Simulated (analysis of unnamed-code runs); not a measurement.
# Gap states of V_As–V_As in a monolayer of As

A pair of As vacancies (V_As–V_As) in a single layer of As, cut from the R3̄m crystal, in a cell of 18 atoms before the defect (PBE). None of the levels drawn is filled.

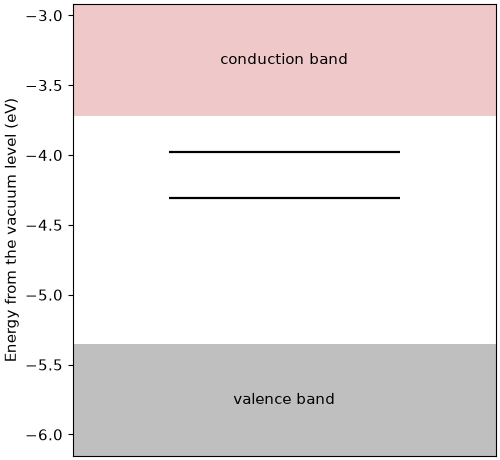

The host's gap runs from 5.35 to 3.72 eV below the vacuum, so it is 1.63 eV wide. PBE makes the gap too small as a rule. More than 0.15 eV from its edges the defect has no filled level, and two empty ones, 1.05 eV and 1.38 eV above the valence edge. The neutral defect costs 2.67 eV if As is exchanged with the pure element. The layer was cut from the bulk crystal; whether it can stand alone isn't tested. These are one-particle levels of the neutral defect at the zone centre; they show where charge could go, not at which Fermi level the charge changes.

Unless a measurement is named, the values are calculated.

Wall times in the study that this comes from, which may hold more runs than are used here (As, cutoff 420 eV), all on 4 threads of Intel Xeon Platinum 8488C (Sapphire Rapids), shared host:

| run | level | atoms | charge | k-mesh | wall time |
| --- | --- | --- | --- | --- | --- |
| cell relaxation | PBE | 2 | 0 | 10×10×1 | 8.5 s |
| SCF | PBE | 18 | 0 | 2×2×1 | 5.2 s |
| relaxation of atoms | PBE | 18 | 0 | 2×2×1 | 29 s |
| SCF and bands | PBE | 2 | 0 | 6×6×1 | 3 s |
| relaxation of atoms | PBE | 16 | 0 | 2×2×1 | 76 s |
| relaxation of atoms | PBE, spin-polarised | 16 | 0 | 2×2×1 | 1.9 min |
| relaxation of atoms | PBE, spin-polarised | 16 | +1 | 2×2×1 | 15 min |
| SCF | PBE | 16 | 0 | 2×2×1 | 41 s |
| SCF and DOS | PBE, spin-polarised | 16 | 0 | 2×2×1 | 2.1 min |
| SCF and DOS | PBE, spin-polarised | 16 | +1 | 2×2×1 | 2 min |
